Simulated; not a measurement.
## Single-point calculation, with input and output: AlIn15Ga16As32 (charge +1) (part 1 of 2)

System: AlIn15Ga16As32 (defect cell, 64 atoms in the cell, total charge +1).
Method: DFT PBE, scalar-relativistic, plane waves, PAW, spin-polarised.

The structure derives from a Materials Project entry.

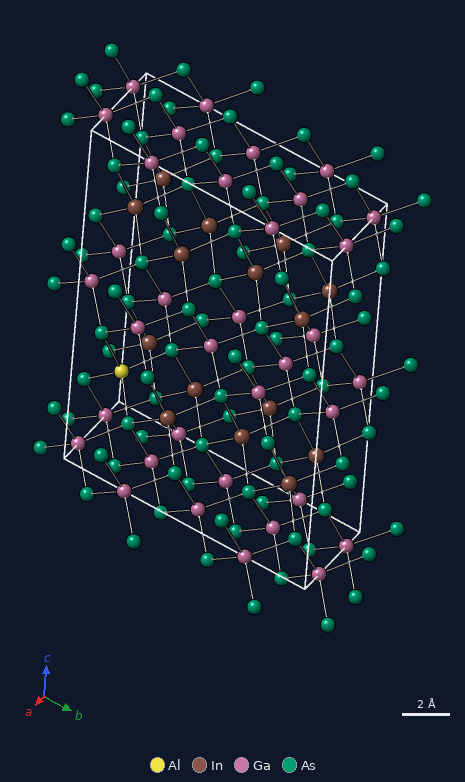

Figure 1. The structure as given in the input (ball-and-stick view of the cell of the calculation, seen slightly off an axis; bonded neighbours outside the cell are drawn too). An atom can appear more than once, as a periodic image. Near neighbours in the periodic cell (some may lie outside the picture): Al has 4 As at 2.51 Å; In has 4 As at 2.66 to 2.67 Å; Ga has 4 As at 2.52 to 2.54 Å; As has 1 Al at 2.51 Å, 2 Ga at 2.53 to 2.54 Å and 1 In at 2.66 to 2.67 Å; As has 2 Ga at 2.52 to 2.53 Å and 2 In at 2.66 to 2.67 Å.

### Input
```yaml
crystal:
  lattice:
    - [-8.450002, -8.450002, 0.0]
    - [8.450002, -8.450002, 0.0]
    - [0.0, 8.450002, 11.924296]
  atoms:
    - { symbol: Al, position: [0.6250221912, 0.1251298968, 0.2503075698], spin: 0.2 }
    - { symbol: In, position: [0.8748300394, 0.3747930658, 0.7497224644] }
    - { symbol: In, position: [0.6247979267, 0.124790257, 0.7504617449] }
    - { symbol: In, position: [0.8726901244, 0.3727876028, 0.2497314199] }
    - { symbol: In, position: [0.6251266756, 0.624443794, 0.7497711662] }
    - { symbol: In, position: [0.873098645, 0.8773321337, 0.2504890205] }
    - { symbol: In, position: [0.1249692445, 0.1249315013, 0.2500208228] }
    - { symbol: In, position: [0.3749681079, 0.3750699637, 0.7502482165] }
    - { symbol: In, position: [0.6249568353, 0.6250813501, 0.2500133939] }
    - { symbol: In, position: [0.8750093388, 0.8749950294, 0.7502890679] }
    - { symbol: In, position: [0.1243718431, 0.1252001931, 0.7496359479] }
    - { symbol: In, position: [0.3770879394, 0.373236095, 0.2503374347] }
    - { symbol: In, position: [0.125554149, 0.6256689706, 0.7504941687] }
    - { symbol: In, position: [0.3768047333, 0.8768686024, 0.2494774388] }
    - { symbol: In, position: [0.1249105354, 0.6249318904, 0.2502335717] }
    - { symbol: In, position: [0.3750702926, 0.8751563362, 0.7503785467] }
    - { symbol: Ga, position: [0.7489207823, 0.0011374448, 0.0032122832] }
    - { symbol: Ga, position: [-0.0038853346, 0.2489098214, 0.4971859409] }
    - { symbol: Ga, position: [0.748367147, 0.0009925511, 0.4972242452] }
    - { symbol: Ga, position: [-0.0009293201, 0.2496303323, -1.104e-05] }
    - { symbol: Ga, position: [0.7489976676, 0.4962453937, 0.4972843161] }
    - { symbol: Ga, position: [0.0008633181, 0.7502472744, 0.0001144617] }
    - { symbol: Ga, position: [0.2540198838, 0.0018691372, 0.0030548934] }
    - { symbol: Ga, position: [0.5010113584, 0.2480650904, 0.4971616841] }
    - { symbol: Ga, position: [0.7496320388, 0.4992449379, 1.19359e-05] }
    - { symbol: Ga, position: [-0.0003608196, 0.7507816648, 0.5001772114] }
    - { symbol: Ga, position: [0.2491587267, 0.0003321635, 0.5001045004] }
    - { symbol: Ga, position: [0.5011737026, 0.2489482168, 0.0030049577] }
    - { symbol: Ga, position: [0.2508658227, 0.4996142278, 0.5001488272] }
    - { symbol: Ga, position: [0.5018187517, 0.754059704, 0.003055552] }
    - { symbol: Ga, position: [0.2503025059, 0.5006837101, 1.81957e-05] }
    - { symbol: Ga, position: [0.5003877591, 0.7493269531, 0.5001040452] }
    - { symbol: As, position: [0.8071955809, 0.0705015843, 0.3777130662], spin: 0.2 }
    - { symbol: As, position: [0.8163743265, 0.066879636, 0.886783961] }
    - { symbol: As, position: [0.5703451793, 0.3072766124, 0.3776636668], spin: 0.2 }
    - { symbol: As, position: [0.8181148952, 0.5677329732, 0.8858544899] }
    - { symbol: As, position: [0.3173745736, 0.0671634364, 0.3853129049] }
    - { symbol: As, position: [0.5669345253, 0.3165136484, 0.8866723163] }
    - { symbol: As, position: [0.8178941572, 0.5678838949, 0.3853164442] }
    - { symbol: As, position: [0.3171686854, 0.0680194219, 0.8852283101] }
    - { symbol: As, position: [0.5678611094, 0.8172511963, 0.885253242] }
    - { symbol: As, position: [0.0678133876, 0.3179797035, 0.385307046] }
    - { symbol: As, position: [0.3196815212, 0.5702059112, 0.886735128] }
    - { symbol: As, position: [0.5672475523, 0.8175480166, 0.3853403647] }
    - { symbol: As, position: [0.0676625378, 0.3180391368, 0.8858781281] }
    - { symbol: As, position: [0.3183645346, 0.5662983227, 0.3847125683] }
    - { symbol: As, position: [0.0701330648, 0.8197313066, 0.8867932179] }
    - { symbol: As, position: [0.0661674435, 0.8182695508, 0.384666701] }
    - { symbol: As, position: [0.9328511768, 0.4328991862, 0.6150497814] }
    - { symbol: As, position: [0.6821415468, 0.1820211433, 0.6150140667] }
    - { symbol: As, position: [0.9316860596, 0.4317769722, 0.1155944339] }
    - { symbol: As, position: [0.6795721137, 0.1797090594, 0.122753945], spin: 0.2 }
    - { symbol: As, position: [0.9326470801, 0.9319976831, 0.11494473] }
    - { symbol: As, position: [0.433608244, 0.4302619318, 0.6136661554] }
    - { symbol: As, position: [0.6827864046, 0.6822887751, 0.1149023044] }
    - { symbol: As, position: [0.930344232, 0.9335115498, 0.6138021211] }
    - { symbol: As, position: [0.1800034493, 0.1832293308, 0.6136507706] }
    - { symbol: As, position: [0.4321343639, 0.4326513114, 0.1149117445] }
    - { symbol: As, position: [0.6830817216, 0.6799814399, 0.6136854991] }
    - { symbol: As, position: [0.1821351923, 0.1828129277, 0.1149060824] }
    - { symbol: As, position: [0.4429292161, 0.9430646453, 0.1226643634], spin: 0.2 }
    - { symbol: As, position: [0.1837500034, 0.6835883461, 0.1157754596] }
    - { symbol: As, position: [0.4319381549, 0.9320213893, 0.614411756] }
    - { symbol: As, position: [0.1823318958, 0.682242441, 0.6143810513] }
magnetization:
  spin_polarized: true
total_charge: 1
basis:
  ecutwfc: 420
  fft_grid_basis: typed
kpoints:
  mp_grid: { grid: [1, 1, 1] }
hamiltonian:
  xc: pbe
  pseudopotentials: { kind: paw }
scf:
  occupations: { method: gaussian, width: 0.05 }
output:
  forces: true
  stress: false
  eigenvalues: true
  bader: true
  write_density: true
  volumetric_format: npy
  populations: true
```

Launch command:
```bash
dft run input.yaml --threads 8 --pin off --max-ram 16384MiB --backend cpu --events-out ev --progress --plain --runs-dir out
```

### What the program printed
```
Engine: dft, aarch64-unknown-linux-gnu
Pseudopotentials: kind: paw
Pseudopotential: Al, paw, valence charge 3, recommended cutoff 420 eV (normal), Al.paw
Pseudopotential: In, paw, valence charge 13, recommended cutoff 420 eV (normal), In.paw
Pseudopotential: Ga, paw, valence charge 13, recommended cutoff 420 eV (normal), Ga.paw
Pseudopotential: As, paw, valence charge 15, recommended cutoff 420 eV (normal), As.paw
Functional definition: PBE
  parameter kappa = 0.804
  parameter beta = 0.06672455060314922
  exchange = pbe_x(kappa = kappa, mu = beta*pi^2/3)
  correlation = pbe_c(beta = beta)
Crystal: 64 atoms, lattice volume = 1702.850 Å³
Basis set: ecut = 420 eV, 33395 PW (Γ), exchange–correlation on 160×160×200 points (8 copies of the dense FFT grid, shifted against one another)
Bands: 532, of which v1, the nominal top of the filled ones, is band 443 counted from 1 (442 counted from 0)
Symmetry: 1 space group operations
Space group: P1 (ITA 1), of the structure as read, at distance tolerance 1.2e-4 Å
Magnetic group: BNS 1.1 (UNI 1), of the structure as read, at distance tolerance 1.2e-4 Å
k-points: 1
Non-local potential: Al, projectors of the file, l = 0: 2, l = 1: 2, l = 2: 1
Non-local potential: In, projectors of the file, l = 0: 2, l = 1: 2, l = 2: 2, l = 3: 2
Non-local potential: Ga, projectors of the file, l = 0: 2, l = 1: 2, l = 2: 3, l = 3: 1
Non-local potential: As, projectors of the file, l = 0: 2, l = 1: 2, l = 2: 3, l = 3: 1
PAW form: soft (Blöchl's): semilocal exchange-correlation on the pseudo side does not see the compensation charge
PAW one-centre angular grid: Al, 110 points (default); XC on 64 Gauss nodes
PAW one-centre angular grid: In, 590 points (default); XC on 64 Gauss nodes
PAW one-centre angular grid: Ga, 590 points (default); XC on 64 Gauss nodes
PAW one-centre angular grid: As, 590 points (default); XC on 64 Gauss nodes
Initial density: superposition of atomic densities (chi_scale 0.1, normalization cell)
Starting moments: Σ|m| = 1 μB on 5 of 64 sites
Initial wavefunctions: pseudopotential atomic-orbital guess
Functional: x = pbe(κ = 0.804, μ = 0.2195149727645171), c = pbe(β = 0.06672455060314922)
iter 1 solved again at ethr=2.86e-3 eV; its pass at ethr=3.10e-3 eV (dr2=2.53e1 eV) is discarded
SCF iter   1: F=—  HF=-300458.199957 eV  |F-HF|=—  |Δ(HF+E_count)|=         —  Δρ=1.67e-2 (↑1.65e-2 ↓1.67e-2)  dr2=2.54e1  dr2_m=2.02e-1  M=0.190 μB ∫|m|=0.230 μB  β_m=0.30  ethr=2.86e-3  ⟨swp⟩=2.0  Hψ=5066  notcnv=0
preconditioner: auto → Resta (q_TF=auto, 2.446 Å⁻¹)  ε∞=3.5  [insulator: Δε(μ)=0.062 eV  Ē_g=13.448 eV  σ=0.050 eV  W_gap=0.56  n_scr=436 (ndim 8)  ℏωp=21.4 eV  f_vac=0.011  D(μ)=50.18/eV (n_scr^D=380)  ε∞_Penn≈3.5]
spin=Collinear: Resta preconditioning applied to the charge; magnetization (m = ρ↑ − ρ↓) channel mixes plain (no charge-response kernel on spin).
SCF iter   2: F=—  HF=-300454.292648 eV  |F-HF|=—  |Δ(HF+E_count)|=    3.91e0  Δρ=1.21e-2 (↑1.19e-2 ↓1.21e-2)  dr2=1.15e1  dr2_m=9.98e-2  M=0.140 μB ∫|m|=0.182 μB  β_m=0.30  ethr=2.86e-3  ⟨swp⟩=2.0  Hψ=1240  notcnv=0
SCF iter   3: F=—  HF=-300451.990953 eV  |F-HF|=—  |Δ(HF+E_count)|=    2.30e0  Δρ=4.25e-3 (↑4.19e-3 ↓4.25e-3)  dr2=9.25e-1  dr2_m=4.93e-2  M=0.128 μB ∫|m|=0.162 μB  β_m=0.30  ethr=1.30e-3  ⟨swp⟩=4.0  Hψ=1624  notcnv=0
SCF iter   4: F=—  HF=-300451.982605 eV  |F-HF|=—  |Δ(HF+E_count)|=   8.35e-3  Δρ=1.85e-3 (↑1.71e-3 ↓1.85e-3)  dr2=1.19e-1  dr2_m=2.44e-2  M=0.108 μB ∫|m|=0.138 μB  β_m=0.30  ethr=1.05e-4  ⟨swp⟩=2.0  Hψ=2120  notcnv=0  defer=168
SCF iter   5: F=—  HF=-300452.008493 eV  |F-HF|=—  |Δ(HF+E_count)|=   2.59e-2  Δρ=1.21e-3 (↑1.15e-3 ↓1.21e-3)  dr2=3.50e-2  dr2_m=1.21e-2  M=0.094 μB ∫|m|=0.120 μB  β_m=0.30  ethr=1.34e-5  ⟨swp⟩=3.0  Hψ=1557  notcnv=0  defer=168
SCF iter   6: F=—  HF=-300452.030096 eV  |F-HF|=—  |Δ(HF+E_count)|=   2.16e-2  Δρ=7.20e-4 (↑7.20e-4 ↓6.85e-4)  dr2=6.88e-3  dr2_m=6.00e-3  M=0.083 μB ∫|m|=0.105 μB  β_m=0.30  ethr=3.95e-6  ⟨swp⟩=2.0  Hψ=1784  notcnv=0  defer=168
SCF iter   7: F=—  HF=-300452.038231 eV  |F-HF|=—  |Δ(HF+E_count)|=   8.13e-3  Δρ=4.80e-4 (↑4.80e-4 ↓4.57e-4)  dr2=1.44e-3  dr2_m=2.99e-3  M=0.073 μB ∫|m|=0.092 μB  β_m=0.30  ethr=7.77e-7  ⟨swp⟩=2.0  Hψ=1464  notcnv=0  defer=168
Mixer restart at iter 7: flushing history
spin-set hold released at iteration 7 (site moments contracting): the magnetisation degrees of freedom join the quasi-Newton model from the next iteration; the mixer history was flushed
SCF iter   8: F=—  HF=-300452.038973 eV  |F-HF|=—  |Δ(HF+E_count)|=   7.42e-4  Δρ=3.38e-4 (↑3.38e-4 ↓3.27e-4)  dr2=8.62e-4  dr2_m=1.49e-3  M=0.065 μB ∫|m|=0.081 μB  β_m=0.64  ethr=1.62e-7  ⟨swp⟩=2.0  Hψ=1778  notcnv=0  defer=168
SCF iter   9: F=—  HF=-300452.040667 eV  |F-HF|=—  |Δ(HF+E_count)|=   1.69e-3  Δρ=3.54e-5 (↑3.54e-5 ↓3.23e-5)  dr2=7.03e-5  dr2_m=5.64e-6  M=0.037 μB ∫|m|=0.045 μB  β_m=0.62  ethr=9.74e-8  ⟨swp⟩=2.0  Hψ=1368  notcnv=0  defer=168
SCF iter  10: F=—  HF=-300452.041102 eV  |F-HF|=—  |Δ(HF+E_count)|=   4.36e-4  Δρ=1.99e-5 (↑1.99e-5 ↓1.94e-5)  dr2=2.60e-5  dr2_m=1.97e-6  M=0.029 μB ∫|m|=0.035 μB  β_m=0.81  ethr=7.95e-9  ⟨swp⟩=2.0  Hψ=1783  notcnv=0  defer=168
SCF iter  11: F=—  HF=-300452.041185 eV  |F-HF|=—  |Δ(HF+E_count)|=   8.26e-5  Δρ=6.93e-6 (↑5.82e-6 ↓6.93e-6)  dr2=2.06e-6  dr2_m=3.41e-7  M=0.015 μB ∫|m|=0.018 μB  β_m=0.82  ethr=2.94e-9  ⟨swp⟩=2.0  Hψ=1523  notcnv=0  defer=168
SCF iter  12: F=—  HF=-300452.041189 eV  |F-HF|=—  |Δ(HF+E_count)|=   3.97e-6  Δρ=3.88e-6 (↑3.77e-6 ↓3.88e-6)  dr2=4.49e-7  dr2_m=1.35e-7  M=0.009 μB ∫|m|=0.011 μB  β_m=0.70  ethr=2.33e-10  ⟨swp⟩=2.0  Hψ=1749  notcnv=0  defer=168
SCF iter  13: F=-300452.041189 eV  HF=-300452.041189 eV  |F-HF|=1.36e-7  |Δ(HF+E_count)|=   8.27e-8  Δρ=2.33e-6 (↑2.20e-6 ↓2.33e-6)  dr2=1.33e-8  dr2_m=7.63e-8  M=0.007 μB ∫|m|=0.008 μB  ethr=1.13e-11  ⟨swp⟩=9.0  Hψ=5278  notcnv=0
SCF 1 converged in 13 iterations: F = -300452.041189 eV  dr2 = 1.33e-8
  greatest PAW one-centre occupation: 0.999 electrons in one spin orbital (limit 2), on the As atom at site 36 (counted from 0), in its partial waves of l = 2
```

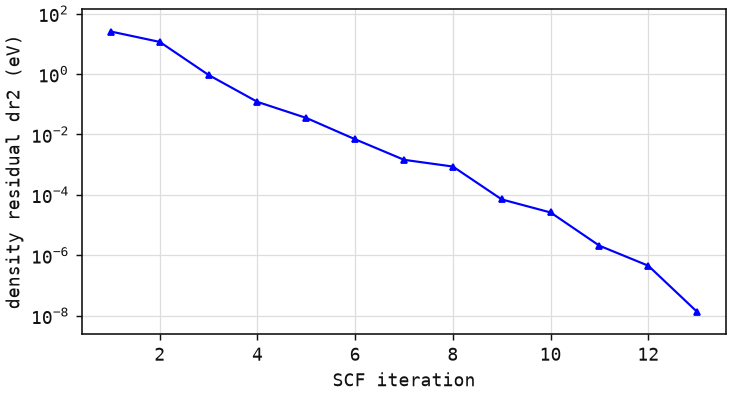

Figure 2. Convergence of the self-consistent field: density residual dr2 against the SCF iteration. The residual falls at every step.

```
SCF converged after 13 iterations
Magnetization: 0.0069 μB (442.5034 up, 442.4966 down)
Absolute magnetization: 0.0081 μB (∫|ρ↑−ρ↓|, with the PAW one-centre terms)
Spin contamination: 0.0000 ħ² per cell (⟨S²⟩ above its minimum at these occupations)
Per-site moments (μB) at R_I (Å): [(-1.3181399666565566e-5, 1.036259138481797), (8.504108459039122e-6, 1.0967967708212323), (7.678969243017668e-6, 1.096975338878754), (7.734812514963184e-6, 1.0971492060897068), (7.817864622672539e-6, 1.097218673937821), (7.927819305103456e-6, 1.0966655643141823), (9.497899906941941e-6, 1.0963054414605773), (3.364566817197565e-6, 1.1009856469056716), (9.498202378656066e-6, 1.096299932375012), (3.3608790412401406e-6, 1.1010165514699195), (7.858799520393228e-6, 1.0972842705623547), (7.914376084015065e-6, 1.0966419066695137), (7.695282042556331e-6, 1.0969825886446942), (7.753446669081544e-6, 1.097449648349168), (2.344226416692438e-6, 1.0993384632945264), (8.467748666632903e-6, 1.097135445598731), (9.912807955062562e-7, 1.0382198100895565), (8.334087635520742e-7, 1.038479131205111), (8.535532448500712e-7, 1.0385334194919327), (2.0669490164655814e-7, 1.0383459869553981), (8.418459376907963e-7, 1.0382872852580354), (1.851754813473119e-7, 1.0383607664755001), (9.922377274118608e-7, 1.0382631262842532), (8.353103270103101e-7, 1.038466177504615), (1.7716801077018223e-7, 1.038296102527468), (1.274516809726104e-7, 1.0379004460105987), (1.2547916210624616e-7, 1.0378845119514477), (9.952922019863982e-7, 1.0382197884607969), (1.0315915049229309e-7, 1.0380382719688197), (1.0213177923954554e-6, 1.0379324773012684), (2.037081819461365e-7, 1.038227884930307), (7.67860411834253e-8, 1.0378264735002578), (9.704116677679133e-5, 1.0363469398048795), (0.00012554066955251564, 1.0407158641095686), (9.748895118379382e-5, 1.0362611417554068), (0.00012663983728403567, 1.0398647489287276), (0.00013470018332948955, 1.0378845119514477), (0.0001253585312751004, 1.0406203314298712), (0.0001344087256366964, 1.0379004460105987), (0.00012382050188694443, 1.0382197884607969), (0.00012359062179360697, 1.0379324773012684), (0.00013455245113424847, 1.0380382719688197), (0.00012538759010086953, 1.0407514070301047), (0.00013464179994202748, 1.0378264735002578), (0.00012648734344367186, 1.0397873708602634), (0.00010870316302412802, 1.0389644172629202), (0.00012527303999982248, 1.0405304932092643), (0.00010865404918007479, 1.0388958967500306), (0.00012785809436967777, 1.038300797131174), (0.00012799862251765463, 1.038466177504615), (0.00010912101397722973, 1.039076377573285), (9.767667605955537e-5, 1.0364574147996928), (0.00013884337870602716, 1.0383607664755001), (0.0001290175287735719, 1.0411052471814601), (0.00013867988344727622, 1.038296102527468), (0.00012870674275512162, 1.04118373463832), (0.00012848672224925232, 1.041057382644839), (0.00013875788770662364, 1.038227884930307), (0.00012882563569779218, 1.0411121848194786), (0.0001388976704486764, 1.0383459869553981), (9.722296956290278e-5, 1.036259138481797), (0.0001092295538534947, 1.039352687711302), (0.00013091120364701233, 1.0402467459218434), (0.00013087603871289117, 1.0402582883054456)]
Free energy (F): -300452.041189 eV
Harris-Foulkes:  -300452.041189 eV  (|F-HF|=1.36e-7)
Internal energy: -300451.985298 eV  (E = F + TS)
E sigma→0 (E₀):  -300452.013244 eV
Entropy (-TS):   -0.055890 eV (-0.873 meV/atom)
Fermi energy:    7.130322 eV
--- Per-component energies (eV) ---
  E_band       = -10587.872947
  E_kinetic    = 8782.819667
  E_local      = -117782.540201  (includes V_loc(G=0)·N_el)
  E_nonlocal   = -9147.673701
  E_hartree    = 58115.495033
  E_xc         = -6880.346714
  E_vxc        = -4943.478699  (∫ρ·V_xc dr)
  E_paw        = -153349.008871  (= ΣΔE_a)
  E_vpaw       = -3727.980183  (= ΣTr[D̂ρ^β])
  E_aug_tail   = -0.001025  (compensation charges beyond the density's cutoff)
  E_ewald      = -80190.729486
  E_smearing   = -0.055890  (= −TS)
  E_closure    = -0.000000  (closes the sum)
  E_deformation_potential = 12.970521  (in the stress; not in F)
  Σ components = -300452.041189   (vs F -300452.041189, Δ=0.00e0)
```

Time and hardware: the run behind this (64 atoms in its input) needed 2.3 min (wall time) on 8 threads of Arm Neoverse V1, with a peak memory of 4.6 GiB. The host was shared, and the program was a development build.
